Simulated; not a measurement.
# Charge state 0 of V_Br (site 1) in BaBr2 (Pnma), part 2 of 2

Aim: the structure, spin and electronic states of V_Br (site 1) in BaBr2 (Pnma) with charge 0. The model is a cell of 48 host atoms with 1 Br taken out.

Plane-wave PAW DFT, PBEsol; relaxation and single points of a defect supercell.

So far: Set-up; Relaxation, PBEsol.

### 3. Single point on the relaxed structure

Level of this step: plane-wave PAW DFT, PBEsol; single point of a neutral defect supercell on the structure relaxed with PBEsol.

The relaxed structure is kept and the sampling changed to a 2×2×2 shifted mesh. This run also reports how far each state near the gap is spread, and the spin density at the nuclei.

The sampling is now a 2×2×2 shifted mesh.

q0_M1.point/input.yaml reads:

```yaml
crystal:
  checkpoint: "../q0_M1.relax.run"
  host: checkpoint
basis:
  ecutwfc: 420
  xc_grid: 2
hamiltonian:
  xc: pbesol
kpoints:
  mp_grid: { grid: [2, 2, 2], shift: [0.5, 0.5, 0.5] }
magnetization:
  spin_polarized: true
  initial_magnetization: 1
  spin_locking: { lock_magnetization: hard }
scf:
  occupations: { method: fermi_dirac, width: 0.01 }
  max_iter: 100
output:
  forces: true
  eigenvalues: true
  charged_corrections:
    epsilon: [3.83, 3.85, 3.88]
    static_epsilon: [11.31, 10.18, 11.19]
    defect_position: [0.450637, 0.625, 0.330853]
  eigenstates: { localisation: true }
  populations: true
  efg: {}
  band_densities: [{ bands: [v1, v1] }, { bands: [c1, c1] }]
  write_density: true
  write_potential: true
  volumetric_format: npy
checkpoint:
  read: "../q0_M1.relax.run"
  write: "../q0_M1.point.run"
  compress: false
  write_wavefunctions: false
  write_every: 100000
```

Launch:

```bash
$ dft run input.yaml --threads 4 --pin off --max-ram 6594MiB --backend cpu --events-out ev --progress --plain --runs-dir out
```

Numbers of over 12 decimals in the logs are rounded to 6 here.

Output:

```text
[...]
crystal.checkpoint: the structure is that of <dir>, a `relax` run, at its step 4: its result, under pbesol at a charge of 0 e; 47 atoms read, 0 with a starting moment; crystal.structure_sha256 for this input is
Ba: output.efg is read without spin–orbit coupling, which moves field gradients at and beside such atoms by some per cent and up to a factor of two; PAW files take it under magnetization.noncollinear and magnetization.spin_orbit
[...]
Crystal: 47 atoms, lattice volume = 1571.826 Å³
Basis set: ecut = 420 eV, 30695 PW (Γ), exchange–correlation on 240×180×144 points (8 copies of the dense FFT grid, shifted against one another)
Bands: 236, of which v1, the nominal top of the filled ones, is band 189 counted from 1 (188 counted from 0)
Symmetry: 1 space group operations
[...]
k-points: 4 of 8 (time reversal used)
[...]
Stability of the state it starts from, as read at its close in the collinear treatment: not read negative (Ritz values of 1 − χ₀K, real part plus size of imaginary part, from 1.1 to 2.0, by its mixing steps under no symmetry); [...]
Starting moments: Σ|m| = 1 μB on 47 of 47 sites; this step starts from the density that it was given
[...]
iter 1 solved again at ethr=2.30e-6 eV; its pass at ethr=3.10e-3 eV (dr2=8.66e-3 eV) is discarded
[...]
SCF iter   6: F=-178736.546740 eV  HF=-178736.546740 eV  |F-HF|=3.09e-9  |Δ(HF+E_count)|=   1.31e-9  Δρ=5.23e-7 (↑5.09e-7 ↓5.23e-7)  dr2=3.46e-8  dr2_m=1.06e-10  M=1.000 μB ∫|m|=1.023 μB  ethr=2.65e-11  ⟨swp⟩=15.4  Hψ=15483  notcnv=0
SCF 1 converged in 6 iterations: F = -178736.546740 eV  dr2 = 3.46e-8
[...]
SCF converged after 6 iterations
[...]
Magnetization: 1.0000 μB (189.0000 up, 188.0000 down)
Absolute magnetization: 1.0251 μB (∫|ρ↑−ρ↓|, with the PAW one-centre terms)
[...]
Per-site moments (μB) at R_I (Å): [(0.00207324, 1.318671), (0.000892378, 1.321384), (0.000420691, 1.312992), [... 44 left out ...]
Free energy (F): -178736.546740 eV
[...]
Internal energy: -178736.546740 eV  (E = F + TS)
E sigma→0 (E₀):  -178736.546740 eV
Fermi energy:    8.200327 (↑ 8.258771, ↓ 6.336798) eV
[...]
--- Forces (eV/Å), atoms counted from 1 ---
  atom   1  Ba    -0.04468854    -0.01061827    -0.02401452
  atom   2  Ba    -0.03635022    -0.00078047    -0.02837218
  [... 1 atom left out ...]
  atom   4  Ba     0.03442786    -0.01439359     0.02725404
  [... 2 atoms left out ...]
  atom   7  Ba     0.05498202    -0.01999805    -0.01686028
  atom   8  Ba     0.05444324     0.01939031    -0.01641868
  [... 7 atoms left out ...]
  atom  16  Br    -0.02885104    -0.00338913    -0.03600065
  atom  17  Br    -0.02859737     0.00390155    -0.03469639
  [... 3 atoms left out ...]
  atom  21  Br    -0.00474165     0.02223984     0.02674680
  [... 1 atom left out ...]
  atom  23  Br     0.00470327     0.00067446    -0.01358500
  [... 2 atoms left out ...]
  atom  26  Ba     0.03326907     0.01465014     0.02612584
  [... 1 atom left out ...]
  atom  28  Ba    -0.01792395     0.00041410    -0.01786640
  [... 15 atoms left out ...]
  atom  44  Br    -0.00435710    -0.02279819     0.02588045
  [... 3 atoms left out ...]
  max |Σ_I F_I| component: 1.75e-5 eV/Å
--- PAW observables at the nuclei: V_zz in 10²¹ V/m², potentials from the cell's mean, atoms counted from 1 ---
  [... 6 lines on atoms farther from the defect left out ...]
  atom   4  Ba V_zz =    -4.076103   η = 0.4426   by run symmetry: allowed
            electrostatic potential = -9621.058338 V   contact ρ = 2062634.039120 e/Å³   contact ρ_s (e/Å³): all electrons +0.201038, valence +0.195320
  [... 4 lines on atoms farther from the defect left out ...]
  atom   7  Ba V_zz =    -5.089982   η = 0.4756   by run symmetry: allowed
[...]
atom   8  Ba V_zz =    -5.092573   η = 0.4760   by run symmetry: allowed
[...]
atom  16  Br V_zz =    +4.836317   η = 0.0852   by run symmetry: allowed
[...]
atom  17  Br V_zz =    +4.836387   η = 0.0816   by run symmetry: allowed
[...]
atom  21  Br V_zz =    +4.075550   η = 0.5565   by run symmetry: allowed
[...]
atom  23  Br V_zz =    +4.838762   η = 0.1560   by run symmetry: allowed
[...]
atom  26  Ba V_zz =    -4.080996   η = 0.4411   by run symmetry: allowed
[...]
atom  28  Ba V_zz =    +5.947786   η = 0.8481   by run symmetry: allowed
[...]
atom  44  Br V_zz =    +4.077934   η = 0.5581   by run symmetry: allowed
[...]
--- Band table (eV; the first three rows and the last of 8) ---
[...]
[... further k-points left out ...]
--- Löwdin populations: 47 sites ---
  site symbol       q [e]    m [muB]
     0     Ba      8.4042     0.0013
     1     Ba      8.4040     0.0019
  [... 1 atom left out ...]
     3     Ba      8.4174     0.0339
  [... 2 atoms left out ...]
     6     Ba      8.4490     0.0816
     7     Ba      8.4494     0.0821
  [... 7 atoms left out ...]
    15     Br      7.6646     0.0035
    16     Br      7.6646     0.0035
  [... 3 atoms left out ...]
    20     Br      7.6643     0.0047
  [... 1 atom left out ...]
    22     Br      7.6664     0.0058
  [... 2 atoms left out ...]
    25     Ba      8.4174     0.0339
  [... 1 atom left out ...]
    27     Ba      8.4578     0.0937
  [... 15 atoms left out ...]
    43     Br      7.6643     0.0047
  [... 3 atoms left out ...]
  spilling = 0.012310 (of n_electrons = 377.000000)
--- Band densities, each state counted as filled ---
  window                                       electrons  max residual (eV)  cut levels
  bands: [v1, v1]                    1.000000 + 1.000000             3.5e-4           0
  bands: [c1, c1]                    1.000000 + 1.000000             3.4e-4           0
```

Wall time 5.1 min (4 threads of Arm Neoverse V1, shared host); peak memory 4.8 GiB.

In the SCF lines HF is the Harris–Foulkes energy and dr2 the Hartree energy of the density residual, in eV; the loop may stop once dr2 is under the threshold and the program's other checks hold. Hψ counts applications of the Hamiltonian.

Under PBEsol at a 2×2×2 shifted mesh the largest force component on this structure is 0.06 eV/Å.

From eigenstates.tsv, first k-point; energies on the run's zero. The participation number counts the atoms that a state is spread over, of 47; bands count from 0.

```tsv
spin	band	energy (eV)	occupation	participation	largest share on	share
down	182	4.035	1.00	17.2	Br42	0.13
down	183	4.067	1.00	24.5	Br40	0.07
down	184	4.108	1.00	26.9	Br9	0.07
down	185	4.123	1.00	28.5	Br36	0.06
down	186	4.138	1.00	27.7	Br45	0.06
down	187	4.157	1.00	24.5	Br32	0.06
down	188	8.522	0.00	19.5	Ba28	0.11
down	189	8.689	0.00	36.5	Ba7	0.05
down	190	9.030	0.00	34.2	Ba26	0.06
down	191	9.052	0.00	35.0	Ba2	0.06
down	192	9.081	0.00	33.2	Ba1	0.07
up	183	4.065	1.00	24.6	Br40	0.07
up	184	4.104	1.00	26.8	Br9	0.07
up	185	4.121	1.00	28.5	Br36	0.06
up	186	4.137	1.00	27.9	Br45	0.06
up	187	4.156	1.00	24.4	Br32	0.06
up	188	7.862	1.00	11.0	Ba28	0.16
up	189	8.629	0.00	40.0	Ba3	0.04
up	190	8.972	0.00	29.5	Ba26	0.08
up	191	9.027	0.00	36.7	Ba2	0.05
up	192	9.062	0.00	32.9	Ba1	0.07
up	193	9.165	0.00	32.2	Ba8	0.07
```

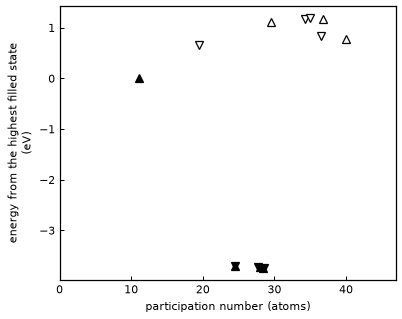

States next to the filling edge at the first k-point: energy against spread. Filled marks are occupied, open marks empty; triangles up and down are the spins.

Under PBEsol at the first k-point of a 2×2×2 shifted mesh, the highest filled state is spin up, spread over 11 of 47 atoms, and the lowest empty one, 0.66 eV above it, is spin down, spread over 19 of 47 atoms.

Löwdin populations of the atoms near the centre, and their excess over far atoms of the same element, which can also hold differences between inequivalent host sites (the log counts sites from 0):

```tsv
atom	distance from the centre (Å)	electrons	excess
Ba28	3.32	8.458	0.054
Ba7	3.41	8.449	0.045
Ba8	3.42	8.449	0.045
Br21	3.67	7.664	-0.004
Br44	3.68	7.664	-0.005
Br16	3.72	7.665	-0.004
Br17	3.72	7.665	-0.004
Ba4	3.79	8.417	0.013
```

The atoms' spheres hold 0.19 of the 1 μB, none over 0.04 μB.

Contact couplings A = (2/3) μ0 ge μB gN μN ρs / (2S h), for each element's most abundant magnetic isotope:

```tsv
atom	isotope	distance from the centre (Å)	contact spin density (e/Å³)	A (MHz)
Ba8	137Ba	3.42	1.19	88.5
Ba7	137Ba	3.41	1.19	87.8
Ba28	137Ba	3.32	1.11	82.2
Br23	79Br	3.92	0.254	42.2
Br44	79Br	3.68	0.206	34.3
Br21	79Br	3.67	0.206	34.3
Br16	79Br	3.72	0.192	32.0
Br17	79Br	3.72	0.191	31.9
Ba1	137Ba	6.93	0.259	19.2
Ba24	137Ba	6.93	0.256	19.0
```

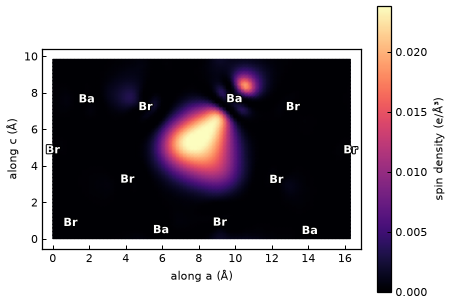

Spin density in the ac plane at fractional y = 0.625, through the centre, with atoms of Ba and Br within 0.45 Å of it.

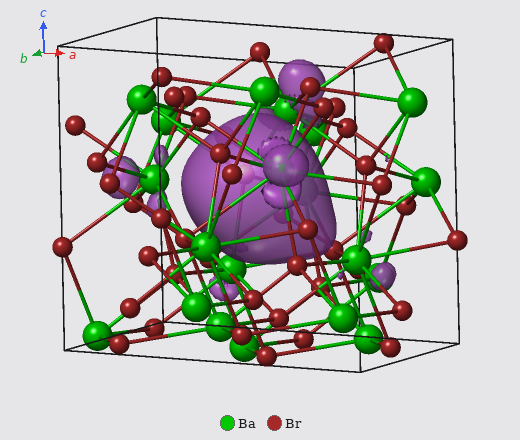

Surface of spin density = 0.004 e/Å³, which holds about 70 % of the integral of its size. Bonds to atoms that aren't drawn are left out.

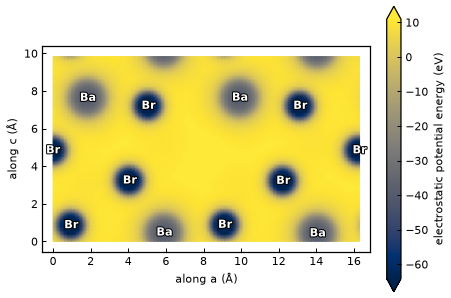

Electrostatic potential energy in the ac plane at fractional y = 0.625, through the centre, with atoms of Ba and Br within 0.45 Å of it. With pseudopotentials it is smooth inside the atoms' cores, unlike the true potential.

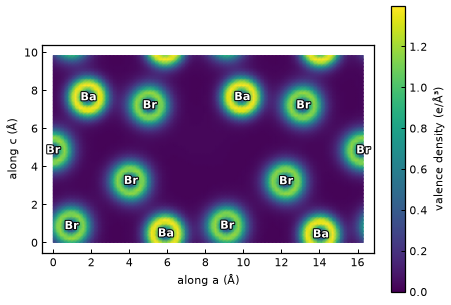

Valence density in the ac plane at fractional y = 0.625, through the centre, with atoms of Ba and Br within 0.45 Å of it. It is the smooth field of the valence electrons, not physical close to the nuclei.

From the caveats of place-levels on the PBEsol run of this state at a 2×2×2 shifted mesh, each cut to its opening words:

- charge 0 (1 μB): its displacements don't fall off away from the defect: farther atoms stand 0.025 Å off the host's places

### 4. What came out

```json
{
 "charge": "0",
 "total moment": "1.00 μB, locked in the input",
 "energy gained in the first finished relaxation of this state as set up": "0.12 eV, from the randomly displaced start",
 "largest displacement from the ideal sites": "0.10 Å",
 "atoms nearest to the centre": "Ba 3.32, Ba 3.41, Ba 3.42, Br 3.67, Br 3.68, Br 3.72, Br 3.72 Å",
 "highest filled state at the first k-point": "spin up, spread over 11 of 47 atoms",
 "lowest empty state at the first k-point": "0.66 eV above it, spin down, spread over 19 of 47 atoms",
 "largest contact hyperfine coupling": "88 MHz (137Ba, Ba8)"
}
```

In words: At charge 0 the cell relaxes by 0.12 eV from its start (a figure that depends in part on that start) in its first finished relaxation; after the last one (PBEsol) atoms stand up to 0.10 Å from the ideal sites; at the first k-point the highest filled state is spread over 11 of 47 atoms and the lowest empty one lies 0.66 eV above it. place-levels (PBEsol) holds charge 0 at 1 μB, and puts (+1/0) at 3.76 eV and (0/−1) at 4.28 eV (with band filling) above the valence top, with a gap of 4.17 eV. The energy fell by 0.121 eV from the randomly displaced start; against the sites as typed, Br16 ends farthest off, by 0.10 Å, once the mean shift is taken out. Keep in mind: PBEsol makes the gap too small and tends to spread out bound carriers; spin–orbit coupling, which can matter with heavy atoms, is left out.

[Logs are printed without paths, hosts, clocks, repeated set-up lines and the standing remarks that a program may print on its own settings, such as how far it seeks lower states.]

[Hosts, paths, dates, database ids (printed as entryN), source tags and the programs' standing remarks are cut or masked in the printed files.]

[A defect's name tells the site on which it was built; relaxed atoms can leave that site.]

[For some hosts the program warned that the k-mesh of the response run may be too coarse for force constants and the static dielectric constant; such warnings are not shown here.]
